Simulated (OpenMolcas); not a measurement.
# Multiconfigurational calculation for Mn³⁺

Mn³⁺, among 6 point charges of −1 e at 1.76 Å, trigonal antiprism (D3d), axial distortion 1.09, whose field is part of the energies. Computed at this level: state-averaged SS-CASPT2, IPEA shift 0.25, imaginary shift 0.1 hartree, closed shells 3s 3p correlated, active space 4 electrons in the shell 3d, basis ANO-RCC-VDZP, DKH2 scalar Hamiltonian, spin-orbit coupling by RASSI with atomic mean-field integrals (OpenMolcas).

### Summary

```
                                 quantity                                                                 value
                                  outcome                                                             converged
      energy of the lowest spin-free term                                                   −1161.09106 hartree
    energy of the lowest spin-orbit level                                                   −1161.09229 hartree
                CASPT2 correlation energy                                                       −0.2621 hartree
largest spread among components of a term                                                            144.9 cm⁻¹
                  lowest reference weight                                                                 0.946
                                 hardware  1 thread of Arm Neoverse V1, 24 GiB of memory available, shared host
                                wall time                                                                 6.8 s
```

### Notes

The components of ¹E, which symmetry makes degenerate, are split by 145 cm⁻¹ in CASPT2, and those of 6 more by over 50 cm⁻¹. This is an artefact; the levels of such states rest on averages and are uncertain by about as much. Caveats: point charges lack covalency, field too small at true ligand charges; small active space favours high spin, ground spin may be wrong.

### Input
```
&GATEWAY
Coord
1

Mn 0.0 0.0 0.0
Basis=ANO-RCC-VDZP
Group=XYZ
NoMove
AngMom=0.0 0.0 0.0
AMFI
XField
3 Angstrom 0
0.000000 1.518984 0.888981 -1.000000
1.315479 -0.759492 0.888981 -1.000000
1.315479 0.759492 -0.888981 -1.000000
&SEWARD
&RASSCF
FileOrb=start.orb
Symmetry=1
Spin=5
nActEl=4 0 0
Inactive=3 6
Ras2=5 0
CIRoot=5 5 1
SDav=5
CIMx=300
Iter=120 100
PrWF=0.3
OrbListing=Nothing
MaxOrb=0
>>> COPY $Project.JobIph JOB001
&RASSCF
FileOrb=start.orb
Symmetry=1
Spin=3
nActEl=4 0 0
Inactive=3 6
Ras2=5 0
CIRoot=45 45 1
SDav=45
CIMx=300
Iter=120 100
PrWF=0.3
OrbListing=Nothing
MaxOrb=0
>>> COPY $Project.JobIph JOB002
&RASSCF
FileOrb=start.orb
Symmetry=1
Spin=1
nActEl=4 0 0
Inactive=3 6
Ras2=5 0
CIRoot=50 50 1
SDav=50
CIMx=300
Iter=120 100
PrWF=0.3
OrbListing=Nothing
MaxOrb=0
>>> COPY $Project.JobIph JOB003
&RASSI
NrOfJobIphs=3 5 45 50
1 2 3 4 5
1 2 3 4 5 6 7 8 9 10 11 12 13 14 15 16 17 18 19 20 21 22 23 24 25 26 27
28 29 30 31 32 33 34 35 36 37 38 39 40 41 42 43 44 45
1 2 3 4 5 6 7 8 9 10 11 12 13 14 15 16 17 18 19 20 21 22 23 24 25 26 27
28 29 30 31 32 33 34 35 36 37 38 39 40 41 42 43 44 45 46 47 48 49 50
IphNames
JOB001
JOB002
JOB003
EJob
SpinOrbit
DIPRint=1.0
SOCoupling=1000.0
Subsets=2
Property=9
'ANGMOM' 1 'ANGMOM' 2 'ANGMOM' 3 'MLTPL  1' 1 'MLTPL  1' 2 'MLTPL  1' 3
'AMFI' 1 'AMFI' 2 'AMFI' 3
SOProperty=3
'ANGMOM' 1 'ANGMOM' 2 'ANGMOM' 3
>>> COPY JOB001 $Project.JobIph
&CASPT2
Multistate=5 1 2 3 4 5
NoMult
Frozen=2 3
IPEA=0.25
Imaginary=0.1
MaxIter=60
WThr=0.0 0.3 0.05
PrWF=0.5
NoMix
>>> COPY JOB002 $Project.JobIph
&CASPT2
Multistate=45 1 2 3 4 5 6 7 8 9 10 11 12 13 14 15 16 17 18 19 20 21 22
23 24 25 26 27 28 29 30 31 32 33 34 35 36 37 38 39 40 41 42 43 44 45
NoMult
Frozen=2 3
IPEA=0.25
Imaginary=0.1
MaxIter=60
WThr=0.0 0.3 0.05
PrWF=0.5
NoMix
>>> COPY JOB003 $Project.JobIph
&CASPT2
Multistate=50 1 2 3 4 5 6 7 8 9 10 11 12 13 14 15 16 17 18 19 20 21 22
23 24 25 26 27 28 29 30 31 32 33 34 35 36 37 38 39 40 41 42 43 44 45 46
47 48 49 50
NoMult
Frozen=2 3
IPEA=0.25
Imaginary=0.1
MaxIter=60
WThr=0.0 0.3 0.05
PrWF=0.5
NoMix
```

The file start.orb holds starting orbitals from an earlier step. A driver script formed the levels outside the program, from RASSI's spin-orbit matrix and the CASPT2 energies (for multi-state variants, the effective Hamiltonian), averaged over the components of each term or state. The log and the time are those of the CASPT2 step.

Command:
```bash
OMP_NUM_THREADS=1 MOLCAS_MEM=1689 MOLCAS_PROJECT=a pymolcas a.inp > a.log  # once for each step of the input, in one work folder
```

### The program's output (extracts)
```
--- CASPT2 ---
Orbital specifications:
      -----------------------

      Symmetry species                           1   2
                                                ag  au
      Frozen orbitals                            2   3
      Inactive orbitals                          1   3
      Active orbitals                            5   0
      Secondary orbitals                         7  13
      Deleted orbitals                           0   0
      Number of basis functions                 15  19
Type of calculation                        SS-CASPT2
      Fock operator                              state-specific
      IPEA shift                                 0.25
      Real shift                                 0.00
      Imaginary shift                            0.10
      The input orbitals will be transformed to quasi-canonical
Reference energy:       -1160.8289733883
      E2 (Non-variational):      -0.2620589270
      Shift correction:          -0.0000776431
      E2 (Variational):          -0.2621365701
      Total energy:           -1161.0911099585
      Residual norm:              0.0000009466
      Reference weight:           0.96021
      Contributions to the CASPT2 correlation energy
      Active & Virtual Only:         -0.0330617188
      One Inactive Excited:          -0.1276675350
      Two Inactive Excited:          -0.1013296732
Reference energy:       -1160.8289733724
      E2 (Non-variational):      -0.2619639625
      Shift correction:          -0.0000772879
      E2 (Variational):          -0.2620412504
      Total energy:           -1161.0910146228
      Residual norm:              0.0000008631
      Reference weight:           0.96027
      Contributions to the CASPT2 correlation energy
      Active & Virtual Only:         -0.0329895112
      One Inactive Excited:          -0.1276601808
      Two Inactive Excited:          -0.1013142705
::    CASPT2 Root  1     Total energy:  -1161.09110996
::    CASPT2 Root  2     Total energy:  -1161.09101462
::    CASPT2 Root  3     Total energy:  -1161.07359974
::    CASPT2 Root  4     Total energy:  -1161.07365219
::    CASPT2 Root  5     Total energy:  -1161.06548987
--- CASPT2 ---
Orbital specifications:
      -----------------------

      Symmetry species                           1   2
                                                ag  au
      Frozen orbitals                            2   3
      Inactive orbitals                          1   3
      Active orbitals                            5   0
      Secondary orbitals                         7  13
      Deleted orbitals                           0   0
      Number of basis functions                 15  19
Type of calculation                        SS-CASPT2
      Fock operator                              state-specific
      IPEA shift                                 0.25
      Real shift                                 0.00
      Imaginary shift                            0.10
      The input orbitals will be transformed to quasi-canonical
Reference energy:       -1160.7301056945
      E2 (Non-variational):      -0.2655420370
      Shift correction:          -0.0000850201
      E2 (Variational):          -0.2656270571
      Total energy:           -1160.9957327516
      Residual norm:              0.0000004195
      Reference weight:           0.95930
      Contributions to the CASPT2 correlation energy
      Active & Virtual Only:         -0.0344182919
      One Inactive Excited:          -0.1318698185
      Two Inactive Excited:          -0.0992539266
Reference energy:       -1160.7273143063
      E2 (Non-variational):      -0.2653546555
      Shift correction:          -0.0000872257
      E2 (Variational):          -0.2654418812
      Total energy:           -1160.9927561875
      Residual norm:              0.0000007693
      Reference weight:           0.95922
      Contributions to the CASPT2 correlation energy
      Active & Virtual Only:         -0.0341132817
      One Inactive Excited:          -0.1322550729
      Two Inactive Excited:          -0.0989863008
::    CASPT2 Root  1     Total energy:  -1160.99573275
::    CASPT2 Root  2     Total energy:  -1160.99275619
::    CASPT2 Root  3     Total energy:  -1160.99280544
::    CASPT2 Root  4     Total energy:  -1160.98615241
::    CASPT2 Root  5     Total energy:  -1160.98586221
::    CASPT2 Root  6     Total energy:  -1160.98563345
::    CASPT2 Root  7     Total energy:  -1160.98639935
::    CASPT2 Root  8     Total energy:  -1160.98637641
::    CASPT2 Root  9     Total energy:  -1160.98521473
::    CASPT2 Root 10     Total energy:  -1160.98023992
::    CASPT2 Root 11     Total energy:  -1160.98028272
::    CASPT2 Root 12     Total energy:  -1160.97708565
::    CASPT2 Root 13     Total energy:  -1160.97722641
::    CASPT2 Root 14     Total energy:  -1160.96875733
::    CASPT2 Root 15     Total energy:  -1160.96863844
::    CASPT2 Root 16     Total energy:  -1160.96798118
::    CASPT2 Root 17     Total energy:  -1160.96947090
::    CASPT2 Root 18     Total energy:  -1160.96946116
::    CASPT2 Root 19     Total energy:  -1160.96616993
::    CASPT2 Root 20     Total energy:  -1160.96068069
::    CASPT2 Root 21     Total energy:  -1160.96066460
::    CASPT2 Root 22     Total energy:  -1160.95795521
::    CASPT2 Root 23     Total energy:  -1160.95692671
::    CASPT2 Root 24     Total energy:  -1160.95688103
::    CASPT2 Root 25     Total energy:  -1160.94979287
::    CASPT2 Root 26     Total energy:  -1160.94976370
::    CASPT2 Root 27     Total energy:  -1160.94905911
::    CASPT2 Root 28     Total energy:  -1160.94583874
::    CASPT2 Root 29     Total energy:  -1160.94421259
::    CASPT2 Root 30     Total energy:  -1160.94422979
--- CASPT2 ---
Orbital specifications:
      -----------------------

      Symmetry species                           1   2
                                                ag  au
      Frozen orbitals                            2   3
      Inactive orbitals                          1   3
      Active orbitals                            5   0
      Secondary orbitals                         7  13
      Deleted orbitals                           0   0
      Number of basis functions                 15  19
Type of calculation                        SS-CASPT2
      Fock operator                              state-specific
      IPEA shift                                 0.25
      Real shift                                 0.00
      Imaginary shift                            0.10
      The input orbitals will be transformed to quasi-canonical
Reference energy:       -1160.6758589768
      E2 (Non-variational):      -0.2666146418
      Shift correction:          -0.0000823825
      E2 (Variational):          -0.2666970243
      Total energy:           -1160.9425560011
      Residual norm:              0.0000002396
      Reference weight:           0.95944
      Contributions to the CASPT2 correlation energy
      Active & Virtual Only:         -0.0331568814
      One Inactive Excited:          -0.1366225975
      Two Inactive Excited:          -0.0968351630
Reference energy:       -1160.6755366622
      E2 (Non-variational):      -0.2677136262
      Shift correction:          -0.0000838165
      E2 (Variational):          -0.2677974427
      Total energy:           -1160.9433341049
      Residual norm:              0.0000003284
      Reference weight:           0.95915
      Contributions to the CASPT2 correlation energy
      Active & Virtual Only:         -0.0333081067
      One Inactive Excited:          -0.1371705884
      Two Inactive Excited:          -0.0972349311
::    CASPT2 Root  1     Total energy:  -1160.94255600
::    CASPT2 Root  2     Total energy:  -1160.94333410
::    CASPT2 Root  3     Total energy:  -1160.94333116
::    CASPT2 Root  4     Total energy:  -1160.94430918
::    CASPT2 Root  5     Total energy:  -1160.94431260
::    CASPT2 Root  6     Total energy:  -1160.93589034
::    CASPT2 Root  7     Total energy:  -1160.94086127
::    CASPT2 Root  8     Total energy:  -1160.93873427
::    CASPT2 Root  9     Total energy:  -1160.93859304
::    CASPT2 Root 10     Total energy:  -1160.93957892
::    CASPT2 Root 11     Total energy:  -1160.93174350
::    CASPT2 Root 12     Total energy:  -1160.93192286
::    CASPT2 Root 13     Total energy:  -1160.93183305
::    CASPT2 Root 14     Total energy:  -1160.91996106
::    CASPT2 Root 15     Total energy:  -1160.91986944
::    CASPT2 Root 16     Total energy:  -1160.91648201
::    CASPT2 Root 17     Total energy:  -1160.92469529
::    CASPT2 Root 18     Total energy:  -1160.92466450
::    CASPT2 Root 19     Total energy:  -1160.90610227
::    CASPT2 Root 20     Total energy:  -1160.90618623
::    CASPT2 Root 21     Total energy:  -1160.91524642
::    CASPT2 Root 22     Total energy:  -1160.90186042
::    CASPT2 Root 23     Total energy:  -1160.90245918
::    CASPT2 Root 24     Total energy:  -1160.90181088
::    CASPT2 Root 25     Total energy:  -1160.89273918
::    CASPT2 Root 26     Total energy:  -1160.88579044
::    CASPT2 Root 27     Total energy:  -1160.88313930
::    CASPT2 Root 28     Total energy:  -1160.88339051
::    CASPT2 Root 29     Total energy:  -1160.86947392
::    CASPT2 Root 30     Total energy:  -1160.86447507
```

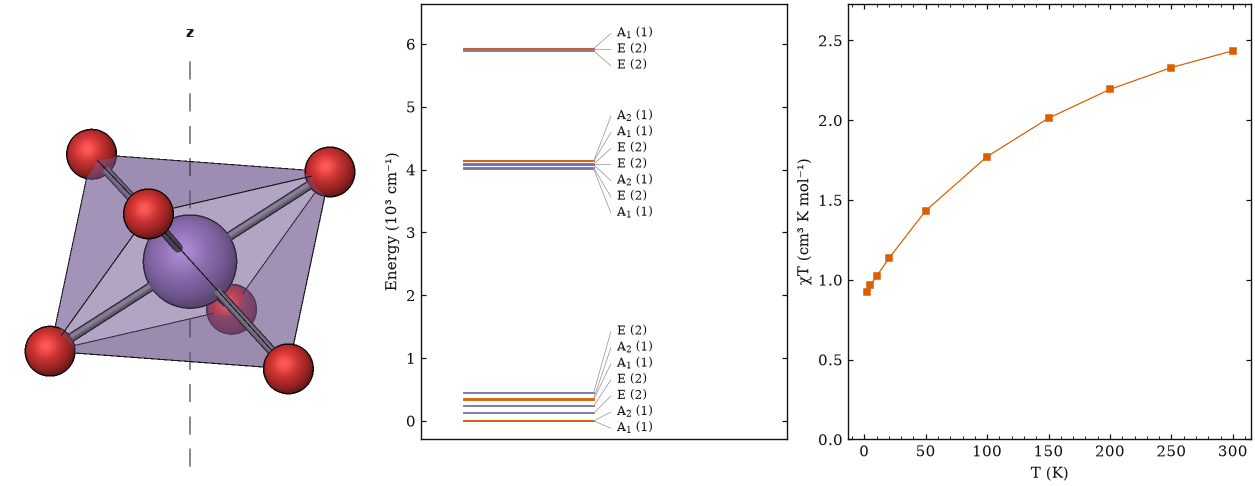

Figure 1. Mn³⁺ (3d⁴) among 6 point charges of −1 e at 1.76 Å, arranged as: trigonal antiprism (D3d), axial distortion 1.09, with its levels and susceptibility. Labels give the representation in O, Td, D4 or D3 as the site allows (double group for half-integer spin) where it could be assigned and, in brackets, the degeneracy; spin-free states, where drawn, share the zero of the spin-orbit levels. Powder susceptibility by Van Vleck's formula. The ground level is A₁, non-degenerate, 100 % from states of spin multiplicity 5. The next level lies only 0.46 cm⁻¹ higher, so the two form a quasi-doublet; the first real gap is 119 cm⁻¹. χT is 0.925 cm³ K mol⁻¹ at 2 K and 2.44 at 300 K, an effective moment of 4.41 μB.
